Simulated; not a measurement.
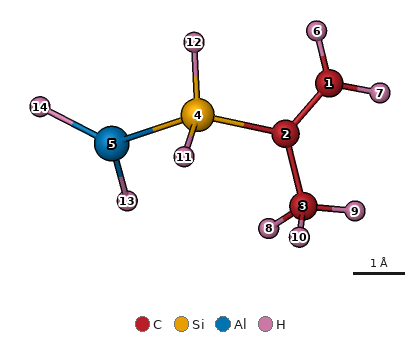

**Figure 1.** The starting structure (ball-and-stick view, seen at a tilt; atoms are numbered from 1 in the order of the input). Sticks mark near contacts. Bond lengths as drawn: Al–H 1.59 Å, Al–Si 2.46 Å, C–C 1.33 to 1.50 Å, C–H 1.09 to 1.10 Å, C–Si 1.88 Å and H–Si 1.49 to 1.50 Å.

## Run report: C3H9AlSi, molecular dynamics (part 1 of 3)

C3H9AlSi, SMILES C=C(C)[SiH2][AlH2], computed with RKS revPBE-d3bjatm/6-31G*.

The geometry comes from this level: PBE0-D4/def2-TZVP. Figures and captions count atoms from 1; the log counts them from 0 in places.

## Input file
```yaml
crystal:
  periodic: [false, false, false]
  atoms:
    - {symbol: C, position_ang: [-0.370317, 1.593729, 1.264991]}
    - {symbol: C, position_ang: [0.053191, 0.425194, 0.785007]}
    - {symbol: C, position_ang: [1.474242, -0.026497, 0.939240]}
    - {symbol: Si, position_ang: [-1.125333, -0.687365, -0.162223]}
    - {symbol: Al, position_ang: [-0.450713, -0.902806, -2.518293]}
    - {symbol: H, position_ang: [-1.399353, 1.921945, 1.160569]}
    - {symbol: H, position_ang: [0.302671, 2.268910, 1.790399]}
    - {symbol: H, position_ang: [1.942309, -0.204101, -0.034901]}
    - {symbol: H, position_ang: [2.074550, 0.712118, 1.476401]}
    - {symbol: H, position_ang: [1.526747, -0.973370, 1.486229]}
    - {symbol: H, position_ang: [-1.108341, -2.052058, 0.454497]}
    - {symbol: H, position_ang: [-2.511586, -0.155290, -0.021074]}
    - {symbol: H, position_ang: [1.078895, -0.723131, -2.923104]}
    - {symbol: H, position_ang: [-1.500062, -1.226480, -3.668941]}
basis:
  gaussian: {orbitals: "6-31G*"}
hamiltonian: {xc: {name: revPBE}, dispersion: d3bjatm}
md: {timestep: 1 fs, n_steps: 30, ensemble: nvt_nose_hoover, temperature: 300, initial_velocities: maxwell_boltzmann, seed: 735}
```

Launched with:
```bash
dft run in.yaml --threads 4 --pin off --events-out ev --progress --plain --max-ram 10444MiB
```

## The program's output
```
Functional definition: revPBE
  name "revPBE"
  cite "Zhang & Yang, Phys. Rev. Lett. 80, 890 (1998) doi:10.1103/PhysRevLett.80.890"
  cite "Perdew, Burke & Ernzerhof, Phys. Rev. Lett. 77, 3865 (1996) doi:10.1103/PhysRevLett.77.3865"
  parameter kappa = 1.245
  parameter beta = 0.06672455060314922
  exchange = pbe_x(kappa = kappa, mu = beta*pi^2/3)
  correlation = pbe_c(beta = beta)
1307 factors; their error is unknown
mean field evaluation 1: about -17717.9511 eV, gradient 5.5e1 eV
mean field evaluation 2: about -17665.9858 eV, gradient 1.2e2 eV
mean field evaluation 4: about -17725.9105 eV, gradient 8.9e0 eV
mean field evaluation 8: about -17726.1948 eV, gradient 1.2e-1 eV
mean field evaluation 16: about -17726.0987 eV, gradient 2.4e-3 eV
mean field -17726.09873218 eV, -651.4221132264 hartree, gradient 6.2e-5 eV, S^2 0.000000; 0 other end points of the search recorded, 0 dependent functions left out
the calculation of the forces begins
reference -17726.09879202 eV, -651.4221154253 hartree; 27, 27 occupied and 74, 74 virtual orbitals, 1307 factors
md step     0: t =     0.00 fs  T =   300.0 K  F+E_penalty+E_count = -17726.87699432 eV  E_kin = 0.465336 eV  conserved = -17726.41165832 eV  (28 SCF iters)
these checks for a lower state are left out or cut short: starts, cluster_reference, orbital_swaps, neighbouring_geometries, increment
1307 factors; their error is unknown
mean field -17726.03772682 eV, -651.4198713208 hartree, gradient 9.2e-6 eV, S^2 0.000000; 0 other end points of the search recorded, 0 dependent functions left out
the calculation of the forces begins
reference -17726.03778667 eV, -651.4198735200 hartree; 27, 27 occupied and 74, 74 virtual orbitals, 1307 factors
md step     1: t =     1.00 fs  T =   262.2 K  F+E_penalty+E_count = -17726.81391066 eV  E_kin = 0.406757 eV  conserved = -17726.40715534 eV  (32 SCF iters, 3 dispersion substeps)
[... from here on the SCF iterations and repeated set-up lines of each step are left out, up to the last step ...]
md step     2: t =     2.00 fs  T =   211.2 K  F+E_penalty+E_count = -17726.72812947 eV  E_kin = 0.327616 eV  conserved = -17726.40052481 eV  (32 SCF iters, 3 dispersion substeps)
md step     3: t =     3.00 fs  T =   199.4 K  F+E_penalty+E_count = -17726.71170591 eV  E_kin = 0.309295 eV  conserved = -17726.40244975 eV  (32 SCF iters, 3 dispersion substeps)
md step     4: t =     4.00 fs  T =   215.3 K  F+E_penalty+E_count = -17726.74143382 eV  E_kin = 0.333954 eV  conserved = -17726.40756739 eV  (32 SCF iters, 3 dispersion substeps)
md step     5: t =     5.00 fs  T =   216.1 K  F+E_penalty+E_count = -17726.74292304 eV  E_kin = 0.335221 eV  conserved = -17726.40785885 eV  (32 SCF iters, 3 dispersion substeps)
md step     6: t =     6.00 fs  T =   192.9 K  F+E_penalty+E_count = -17726.70419973 eV  E_kin = 0.299167 eV  conserved = -17726.40527365 eV  (32 SCF iters, 3 dispersion substeps)
md step     7: t =     7.00 fs  T =   166.4 K  F+E_penalty+E_count = -17726.66071060 eV  E_kin = 0.258086 eV  conserved = -17726.40295965 eV  (32 SCF iters, 3 dispersion substeps)
md step     8: t =     8.00 fs  T =   158.8 K  F+E_penalty+E_count = -17726.64801060 eV  E_kin = 0.246341 eV  conserved = -17726.40211151 eV  (32 SCF iters, 3 dispersion substeps)
md step     9: t =     9.00 fs  T =   177.6 K  F+E_penalty+E_count = -17726.67855473 eV  E_kin = 0.275543 eV  conserved = -17726.40358893 eV  (31 SCF iters, 3 dispersion substeps)
md step    10: t =    10.00 fs  T =   207.2 K  F+E_penalty+E_count = -17726.72810716 eV  E_kin = 0.321395 eV  conserved = -17726.40746858 eV  (32 SCF iters, 3 dispersion substeps)
md step    11: t =    11.00 fs  T =   212.8 K  F+E_penalty+E_count = -17726.73953461 eV  E_kin = 0.330041 eV  conserved = -17726.41046606 eV  (32 SCF iters, 3 dispersion substeps)
md step    12: t =    12.00 fs  T =   174.6 K  F+E_penalty+E_count = -17726.67655250 eV  E_kin = 0.270789 eV  conserved = -17726.40695427 eV  (32 SCF iters, 3 dispersion substeps)
md step    13: t =    13.00 fs  T =   128.6 K  F+E_penalty+E_count = -17726.59791523 eV  E_kin = 0.199413 eV  conserved = -17726.39988261 eV  (33 SCF iters, 3 dispersion substeps)
md step    14: t =    14.00 fs  T =   130.5 K  F+E_penalty+E_count = -17726.60239419 eV  E_kin = 0.202402 eV  conserved = -17726.40155812 eV  (33 SCF iters, 3 dispersion substeps)
md step    15: t =    15.00 fs  T =   169.1 K  F+E_penalty+E_count = -17726.66858640 eV  E_kin = 0.262247 eV  conserved = -17726.40814614 eV  (33 SCF iters, 3 dispersion substeps)
md step    16: t =    16.00 fs  T =   189.5 K  F+E_penalty+E_count = -17726.70109146 eV  E_kin = 0.293963 eV  conserved = -17726.40924858 eV  (33 SCF iters, 3 dispersion substeps)
md step    17: t =    17.00 fs  T =   174.6 K  F+E_penalty+E_count = -17726.67450590 eV  E_kin = 0.270794 eV  conserved = -17726.40617057 eV  (31 SCF iters, 3 dispersion substeps)
md step    18: t =    18.00 fs  T =   148.4 K  F+E_penalty+E_count = -17726.63039003 eV  E_kin = 0.230147 eV  conserved = -17726.40302513 eV  (32 SCF iters, 3 dispersion substeps)
md step    19: t =    19.00 fs  T =   140.5 K  F+E_penalty+E_count = -17726.61672424 eV  E_kin = 0.217986 eV  conserved = -17726.40183144 eV  (33 SCF iters, 3 dispersion substeps)
md step    20: t =    20.00 fs  T =   162.1 K  F+E_penalty+E_count = -17726.65160199 eV  E_kin = 0.251457 eV  conserved = -17726.40358971 eV  (33 SCF iters, 3 dispersion substeps)
md step    21: t =    21.00 fs  T =   195.5 K  F+E_penalty+E_count = -17726.70716035 eV  E_kin = 0.303294 eV  conserved = -17726.40775336 eV  (32 SCF iters, 3 dispersion substeps)
md step    22: t =    22.00 fs  T =   203.7 K  F+E_penalty+E_count = -17726.72197343 eV  E_kin = 0.315894 eV  conserved = -17726.41048281 eV  (32 SCF iters, 3 dispersion substeps)
md step    23: t =    23.00 fs  T =   168.2 K  F+E_penalty+E_count = -17726.66247419 eV  E_kin = 0.260898 eV  conserved = -17726.40647994 eV  (32 SCF iters, 3 dispersion substeps)
md step    24: t =    24.00 fs  T =   127.9 K  F+E_penalty+E_count = -17726.59254463 eV  E_kin = 0.198337 eV  conserved = -17726.39953166 eV  (32 SCF iters, 3 dispersion substeps)
md step    25: t =    25.00 fs  T =   136.9 K  F+E_penalty+E_count = -17726.60826753 eV  E_kin = 0.212308 eV  conserved = -17726.40168254 eV  (32 SCF iters, 3 dispersion substeps)
md step    26: t =    26.00 fs  T =   180.2 K  F+E_penalty+E_count = -17726.68160967 eV  E_kin = 0.279501 eV  conserved = -17726.40833804 eV  (32 SCF iters, 3 dispersion substeps)
md step    27: t =    27.00 fs  T =   201.8 K  F+E_penalty+E_count = -17726.71561795 eV  E_kin = 0.313082 eV  conserved = -17726.40940061 eV  (32 SCF iters, 3 dispersion substeps)
md step    28: t =    28.00 fs  T =   184.7 K  F+E_penalty+E_count = -17726.68522385 eV  E_kin = 0.286445 eV  conserved = -17726.40630704 eV  (31 SCF iters, 3 dispersion substeps)
md step    29: t =    29.00 fs  T =   152.9 K  F+E_penalty+E_count = -17726.63213193 eV  E_kin = 0.237180 eV  conserved = -17726.40308179 eV  (32 SCF iters, 3 dispersion substeps)
these checks for a lower state are left out or cut short: starts, cluster_reference, orbital_swaps, neighbouring_geometries, increment
1307 factors; their error is unknown
mean field -17725.85093034 eV, -651.4130066768 hartree, gradient 9.3e-6 eV, S^2 0.000000; 0 other end points of the search recorded, 0 dependent functions left out
the calculation of the forces begins
reference -17725.85099089 eV, -651.4130089017 hartree; 27, 27 occupied and 74, 74 virtual orbitals, 1307 factors
1307 factors; their error is unknown
mean field evaluation 256: about -17721.5230 eV, gradient 3.3e1 eV
mean field -17725.85093034 eV, -651.4130066768 hartree, gradient 2.1e-5 eV, S^2 0.000000; 1 other end points of the search recorded, 0 dependent functions left out
the calculation of the forces begins
reference -17725.85099089 eV, -651.4130089017 hartree; 27, 27 occupied and 74, 74 virtual orbitals, 1307 factors
md step    30: t =    30.00 fs  T =   137.0 K  F+E_penalty+E_count = -17726.60554814 eV  E_kin = 0.212551 eV  conserved = -17726.40166748 eV  (31 SCF iters, 3 dispersion substeps)
```

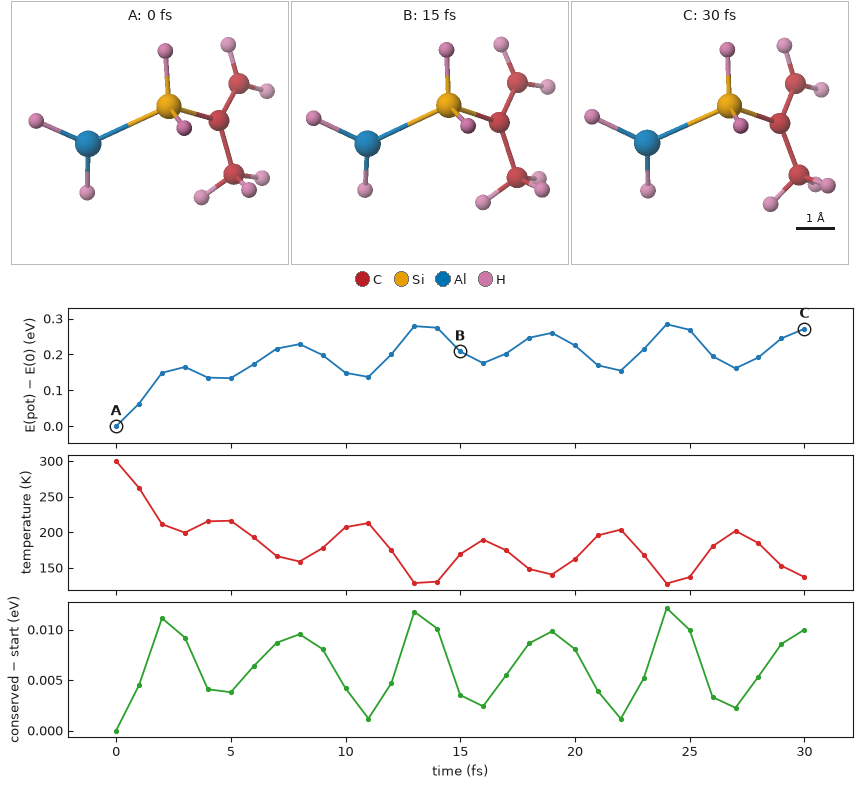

**Figure 2.** Frames of the molecular dynamics (ball-and-stick, seen at a tilt) above the curves, on which the letters mark them. The trajectory kept here has 31 frames over 30 fs. The temperature starts at 300 K, ranges from 128 to 300 K and averages 167 K over the second half. The potential energy ends 0.271 eV above its first value. The conserved quantity stays within 0.012 eV. After an unweighted best fit of the last frame on the first, the root-mean-square displacement is 0.24 Å, and H10 has moved furthest (0.49 Å).

```
Total energy: -17726.60560868 eV, -651.4407405943 hartree
Atom 0 at    -0.382500     1.597956     1.168550 Å, force     0.825145    -0.504092     0.032951 eV/Å
Atom 1 at     0.124736     0.393181     0.792951 Å, force    -1.340893     0.277384    -0.138781 eV/Å
Atom 2 at     1.537271     0.005944     1.054476 Å, force     2.128371     0.133700     0.915443 eV/Å
Atom 3 at    -1.163758    -0.736978    -0.138079 Å, force     0.892576     0.362082    -0.326251 eV/Å
Atom 4 at    -0.469646    -0.864125    -2.557543 Å, force    -0.909432     0.002543    -0.004609 eV/Å
Atom 5 at    -1.428004     1.848366     1.068764 Å, force    -0.456524     0.224806    -0.125129 eV/Å
Atom 6 at     0.279966     2.336730     1.627693 Å, force    -0.005582     0.248197     0.121702 eV/Å
Atom 7 at     1.992073    -0.572426     0.245306 Å, force    -0.069295    -0.252832    -0.525408 eV/Å
Atom 8 at     2.323883     0.883830     1.203278 Å, force    -1.708564    -1.255355     0.090090 eV/Å
Atom 9 at     1.605909    -0.716002     1.941771 Å, force    -0.070344     0.899885    -0.631049 eV/Å
Atom 10 at    -1.231801    -2.138799     0.391452 Å, force    -0.050280    -0.106640     0.208139 eV/Å
Atom 11 at    -2.500399    -0.068561     0.015968 Å, force    -0.052957    -0.085493     0.061749 eV/Å
Atom 12 at     1.054752    -0.645499    -2.917135 Å, force     0.379561     0.004949    -0.135672 eV/Å
Atom 13 at    -1.571513    -1.067634    -3.797726 Å, force     0.438219     0.050866     0.456825 eV/Å
Dipole moment:     0.127064    -0.000512     0.104724 e Å
```

## Trajectory as extended XYZ (Å, eV, eV/Å), 31 frames, from step=0 to step=30
```
14
Properties=species:S:1:pos:R:3:forces:R:3 step=0 time_fs=0.0 energy=-17726.87699 temperature=300.0
C    -0.3703    1.5937    1.2650   -0.2835   0.6760   0.2673
C     0.0532    0.4252    0.7850    0.1063  -0.6320  -0.2745
C     1.4742   -0.0265    0.9392    0.1055  -0.0546  -0.0068
Si   -1.1253   -0.6874   -0.1622    0.0049  -0.0959  -0.2596
Al   -0.4507   -0.9028   -2.5183   -0.0602   0.0046   0.1792
H    -1.3994    1.9219    1.1606   -0.3494   0.1686  -0.0116
H     0.3027    2.2689    1.7904    0.2097   0.2631   0.1930
H     1.9423   -0.2041   -0.0349    0.1820  -0.0633  -0.3222
H     2.0745    0.7121    1.4764    0.2336   0.2431   0.1869
H     1.5267   -0.9734    1.4862    0.0398  -0.3282   0.1886
H    -1.1083   -2.0521    0.4545   -0.0200  -0.2360   0.1079
H    -2.5116   -0.1553   -0.0211   -0.2451   0.0740   0.0314
H     1.0789   -0.7231   -2.9231    0.2477   0.0295  -0.0738
H    -1.5001   -1.2265   -3.6689   -0.1713  -0.0489  -0.2058
14
Properties=species:S:1:pos:R:3:forces:R:3 step=1 time_fs=1.0 energy=-17726.81391 temperature=262.2
C    -0.3712    1.5908    1.2606   -0.5810   1.2504   0.4529
C     0.0559    0.4278    0.7889    0.1947  -1.1747  -0.5988
C     1.4793   -0.0287    0.9447   -0.3929  -0.4791  -1.1784
Si   -1.1291   -0.6881   -0.1622    0.3063  -0.1459  -0.1935
Al   -0.4519   -0.9018   -2.5200    0.3299   0.0776   0.2737
H    -1.4056    1.9298    1.1424   -0.0541   0.0172   0.0209
H     0.2907    2.2762    1.7954    0.1655   0.1653   0.1219
H     1.9795   -0.2172   -0.0251   -0.1718  -0.0197  -0.0985
H     2.0549    0.7056    1.4367    1.0093   1.2269   0.9535
H     1.5520   -0.9535    1.4970   -0.0187  -0.7572   0.4827
H    -1.1107   -2.0464    0.4703   -0.0087  -0.2370   0.0768
H    -2.5066   -0.1691   -0.0155   -0.4483   0.1722   0.0408
H     1.0966   -0.7154   -2.9365   -0.0158  -0.0032   0.0082
H    -1.4911   -1.2158   -3.6608   -0.3143  -0.0929  -0.3621
14
Properties=species:S:1:pos:R:3:forces:R:3 step=2 time_fs=2.0 energy=-17726.72813 temperature=211.2
C    -0.3726    1.5888    1.2566   -0.7870   1.7500   0.6188
C     0.0587    0.4294    0.7922    0.2468  -1.5833  -0.8486
C     1.4841   -0.0314    0.9493   -0.5716  -0.7972  -1.8573
Si   -1.1327   -0.6889   -0.1621    0.5244  -0.2134  -0.1110
Al   -0.4530   -0.9008   -2.5215    0.6562   0.1355   0.3299
H    -1.4123    1.9378    1.1245    0.2254  -0.1282   0.0603
H     0.2804    2.2850    1.8015    0.0786   0.0208   0.0135
H     2.0151   -0.2305   -0.0162   -0.5030   0.0214   0.1063
H     2.0448    0.7108    1.4061    1.4466   1.8158   1.3753
H     1.5770   -0.9408    1.5124   -0.0703  -0.9048   0.6319
H    -1.1132   -2.0431    0.4868    0.0016  -0.1991   0.0276
H    -2.5059   -0.1813   -0.0096   -0.5749   0.2403   0.0439
H     1.1142   -0.7077   -2.9497   -0.2540  -0.0341   0.0849
H    -1.4851   -1.2061   -3.6561   -0.4187  -0.1236  -0.4757
```

The run behind this (14 atoms in its input) needed 15 s (wall time) on 4 threads of AMD EPYC 9R45. The host was shared, so the time is rough. The program was a development build.
